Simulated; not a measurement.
# Ti3Al: a two-dimensional strain map, part 2 of 2

The task, for Ti3Al: strain the cell in the xy plane and along z independently.

DFT r2SCAN, scalar-relativistic, plane waves, PAW. Earlier steps stand in the parts before.

## Step 8: p = 0.000, q = 0.050

Input file input.yaml:

```yaml
crystal:
  lattice:
    - [0.0, 3.2303620199, 3.3918801209]
    - [3.2303620199, 0.0, 3.3918801209]
    - [3.2303620199, 3.2303620199, 0.0]
  atoms:
    - { symbol: Ti, position: [0.75, 0.75, 0.75], spin: 0.3 }
    - { symbol: Ti, position: [0.25, 0.25, 0.25], spin: 0.3 }
    - { symbol: Ti, position: [0.0, 0.0, 0.0], spin: 1.5 }
    - { symbol: Al, position: [0.5, 0.5, 0.5] }
basis:
  ecutwfc: 500
kpoints:
  mp_grid: { grid: [14, 14, 14] }
hamiltonian:
  xc: r2scan
scf:
  occupations: { method: gaussian, width: 0.15 }
output:
  forces: true
  stress: true
  eigenvalues: true
  populations: true
magnetization:
  spin_polarized: true
```

Command:

```console
dft run input.yaml --threads 2 --pin off --max-ram 5120MiB --backend cpu --events-out ev --progress --plain --runs-dir out
```

Standard output, cut to the lines that bear on the results:

```text
Warning: RAYON_NUM_THREADS=2 ignored (pool sized by the plan → 2); use --threads N
[...]
Pseudopotentials: kind: paw
Pseudopotential: Ti, paw, valence charge 12, recommended cutoff 500 eV (meta_gga), Ti.paw
Pseudopotential: Al, paw, valence charge 3, recommended cutoff 500 eV (meta_gga), Al.paw
Functional definition: r2SCAN
[...]
Crystal: 4 atoms, lattice volume = 70.790 Å³
Basis set: ecut = 500 eV, 1841 PW (Γ), exchange–correlation on 144×144×144 points (64 copies of the dense FFT grid, shifted against one another)
Bands: 25, of which v1, the nominal top of the filled ones, is band 20 counted from 1 (19 counted from 0)
Symmetry: 16 space group operations
Space group: I4/mmm (ITA 139), of the structure as read, at distance tolerance 4.1e-5 Å
Magnetic group: BNS 139.531 (UNI 1191), of the structure as read, at distance tolerance 4.1e-5 Å
k-points: 244 of 2744
[...]
Starting moments: Σ|m| = 2.1 μB on 3 of 4 sites
[...]
Free energy (F): -8054.423234 eV
[...]
E sigma→0 (E₀):  -8054.403126 eV
Entropy (-TS):   -0.040217 eV (-10.054 meV/atom)
Fermi energy:    11.332881 eV
[...]
--- Forces (eV/Å), atoms counted from 1 ---
  atom   1  Ti    -0.00000000     0.00000000     0.00000000
  atom   2  Ti     0.00000000    -0.00000000     0.00000000
  atom   3  Ti    -0.00000000     0.00000000     0.00000000
  atom   4  Al     0.00000000     0.00000000    -0.00000000
[...]
--- Stress (GPa, compression-positive) ---
       -4.301507       0.000000       0.000000
        0.000000      -4.301507       0.000000
        0.000000       0.000000      -6.318206
  P = ⅓ Tr σ = -4.9737 GPa (-49.737 kbar)
--- Band table (eV; the first three rows and the last of 488) ---
[... band rows left out ...]
[...]
--- Löwdin populations: 4 sites ---
  site symbol       q [e]    m [muB]
     0     Ti     11.4913     0.3784
     1     Ti     11.4913     0.3784
     2     Ti     11.6316     1.7625
     3     Al      3.9896    -0.0954
  spilling = 0.010156 (of n_electrons = 39.000000)
```

It took 92 s on 2 threads of Intel Xeon Platinum 8259CL at 2.50GHz (Skylake/Cascade Lake), shared host; peak memory 1.2 GiB.

## Step 9: p = 0.050, q = -0.050

input.yaml: that of step 8 with these lines changed.

```diff
@@ -2,5 +2,5 @@
   lattice:
-    - [0.0, 3.2303620199, 3.3918801209]
-    - [3.2303620199, 0.0, 3.3918801209]
-    - [3.2303620199, 3.2303620199, 0.0]
+    - [0.0, 3.3918801209, 3.0688439189]
+    - [3.3918801209, 0.0, 3.0688439189]
+    - [3.3918801209, 3.3918801209, 0.0]
   atoms:
```

Command:

```console
dft run input.yaml --threads 2 --pin off --max-ram 5120MiB --backend cpu --events-out ev --progress --plain --runs-dir out
```

Standard output, cut to the lines that bear on the results:

```text
[...]
the search or the solves at the SCF's close seem to have found levels that the self-consistency loop had missed (the run counts 4). By its estimate they hold under 1e-12 electrons; where the run keeps them, the occupations were computed again with them
this state was not tested for a lower state beside it, because the mixer in use, unlike msr1, does not test its closes by its own steps (another_mixer; see scf.mixing.algorithm and scf.lower_state_search)
SCF converged after 15 iterations
Magnetization: 2.6709 μB (20.8355 up, 18.1645 down)
Absolute magnetization: 2.8745 μB (∫|ρ↑−ρ↓|, with the PAW one-centre terms)
Spin contamination: 0.1769 ħ² per cell (⟨S²⟩ above its minimum at these occupations)
Per-site moments (μB) at R_I (Å): [(0.36500562575999035, 1.1744937807291047), (0.3650056257599902, 1.1744937807291047), (1.3688080394481488, 1.1744937807291047), (-0.06319257053955754, 1.1744937807291047)]
Free energy (F): -8054.356730 eV
[...]
E sigma→0 (E₀):  -8054.337193 eV
Entropy (-TS):   -0.039074 eV (-9.768 meV/atom)
Fermi energy:    11.397768 eV
[...]
--- Forces (eV/Å), atoms counted from 1 ---
  atom   1  Ti     0.00000000    -0.00000000     0.00000000
  atom   2  Ti     0.00000000    -0.00000000     0.00000000
  atom   3  Ti    -0.00000000    -0.00000000     0.00000000
  atom   4  Al     0.00000000    -0.00000000     0.00000000
[...]
--- Stress (GPa, compression-positive) ---
       -6.522772       0.000000       0.000000
        0.000000      -6.522772       0.000000
        0.000000       0.000000      -0.198432
  P = ⅓ Tr σ = -4.4147 GPa (-44.147 kbar)
--- Band table (eV; the first three rows and the last of 488) ---
[... band rows left out ...]
[...]
--- Löwdin populations: 4 sites ---
  site symbol       q [e]    m [muB]
     0     Ti     11.4980     0.4496
     1     Ti     11.4980     0.4496
     2     Ti     11.6273     1.7268
     3     Al      3.9827    -0.0915
  spilling = 0.010100 (of n_electrons = 39.000000)
```

Wall time 85 s (2 threads of Intel Xeon Platinum 8259CL at 2.50GHz (Skylake/Cascade Lake), shared host); peak memory 1.2 GiB.

## Step 10: Point p = 0.050, q = 0.000

input.yaml: that of step 9 with these lines changed.

```diff
@@ -2,4 +2,4 @@
   lattice:
-    - [0.0, 3.3918801209, 3.0688439189]
-    - [3.3918801209, 0.0, 3.0688439189]
+    - [0.0, 3.3918801209, 3.2303620199]
+    - [3.3918801209, 0.0, 3.2303620199]
     - [3.3918801209, 3.3918801209, 0.0]
```

Command:

```console
dft run input.yaml --threads 2 --pin off --max-ram 5120MiB --backend cpu --events-out ev --progress --plain --runs-dir out
```

Standard output, cut to the lines that bear on the results:

```text
[...]
SCF converged after 16 iterations
Magnetization: 2.6122 μB (20.8061 up, 18.1939 down)
Absolute magnetization: 2.9381 μB (∫|ρ↑−ρ↓|, with the PAW one-centre terms)
Spin contamination: 0.2603 ħ² per cell (⟨S²⟩ above its minimum at these occupations)
Per-site moments (μB) at R_I (Å): [(0.3199350437211724, 1.1927767625380983), (0.3199350437211721, 1.1927767625380983), (1.440588322108751, 1.1927767625380983), (-0.07163544742167097, 1.1927767625380983)]
Free energy (F): -8054.262278 eV
[...]
E sigma→0 (E₀):  -8054.241894 eV
Entropy (-TS):   -0.040768 eV (-10.192 meV/atom)
Fermi energy:    10.693168 eV
[...]
--- Forces (eV/Å), atoms counted from 1 ---
  atom   1  Ti     0.00000000     0.00000000    -0.00000000
  atom   2  Ti    -0.00000000     0.00000000     0.00000000
  atom   3  Ti     0.00000000     0.00000000     0.00000000
  atom   4  Al    -0.00000000     0.00000000    -0.00000000
[...]
--- Stress (GPa, compression-positive) ---
       -9.895324       0.000000      -0.000000
        0.000000      -9.895324      -0.000000
       -0.000000      -0.000000      -7.520755
  P = ⅓ Tr σ = -9.1038 GPa (-91.038 kbar)
--- Band table (eV; the first three rows and the last of 488) ---
  k-point 0 ↑: bands = ["-48.7903", "-48.7226", "-48.6449", "-24.0827", "-24.0827", "-24.0250", "-23.9707", "-23.9707", "-23.9490", "-23.7723", "-23.7723", "-23.7379", "2.8341", "8.7837", "8.7837", "8.8391", "9.0934", "9.2280", "9.8632", "9.8803", "9.8803", "12.4833", "12.6280", [...]
--- Löwdin populations: 4 sites ---
  site symbol       q [e]    m [muB]
     0     Ti     11.4751     0.3896
     1     Ti     11.4751     0.3896
     2     Ti     11.6144     1.8058
     3     Al      4.0178    -0.1120
  spilling = 0.010708 (of n_electrons = 39.000000)
```

It took 2.9 min on 2 threads of Intel Xeon Platinum 8259CL at 2.50GHz (Skylake/Cascade Lake), shared host; peak memory 2.7 GiB.

## Step 11: Results of the scan

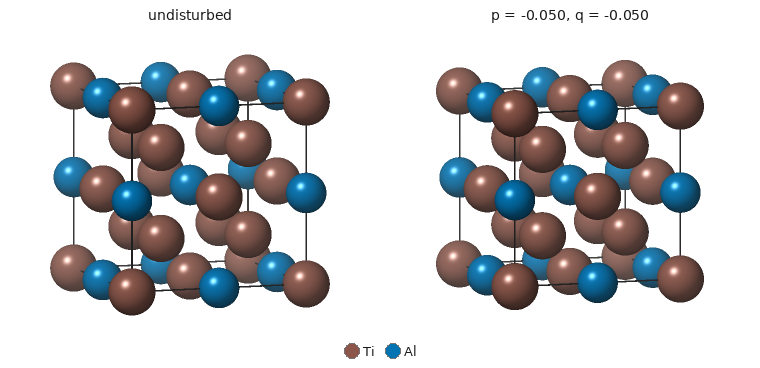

The undisturbed cell and the costliest point of the scan, at one scale, with neighbouring cells.

Energy above the undisturbed cell in meV/atom; points alike by symmetry are filled in, and a dash was not computed:

```
 p \ q  -0.050  -0.025  0.000  0.025  0.050
-0.050   155.0       –   72.2      –   34.3
-0.025       –       –      –      –      –
 0.000    22.6       –    0.0      –   17.7
 0.025       –       –      –      –      –
 0.050    34.3       –   57.9      –      –
```

Pressure in GPa:

```csv
p \ q,-0.050,-0.025,0.000,0.025,0.050
-0.050,23.3,–,14.2,–,6.9
-0.025,–,–,–,–,–
0.000,6.5,–,0.0,–,-5.0
0.025,–,–,–,–,–
0.050,-4.4,–,-9.1,–,–
```

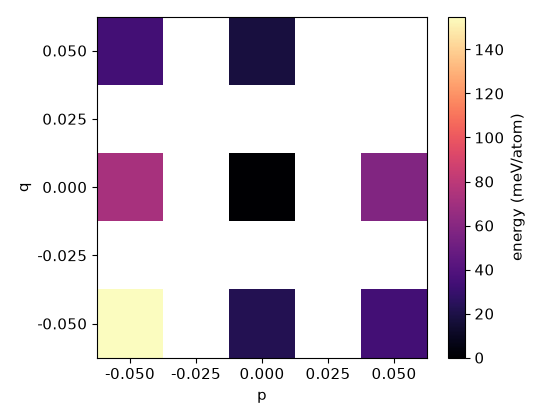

The energy map; blank cells were not computed.

## Step 12: Summary of results

The summary covers parts 1 to 2.

```
                         quantity                                        value
                    highest point  155.0 meV/atom at (p, q) = (-0.050, -0.050)
lowest point away from the origin              17.7 meV/atom at (0.000, 0.050)
```

**Reading.** No computed point lies below the origin. Other magnetic orders or occupations could lie lower; they were not searched in full.
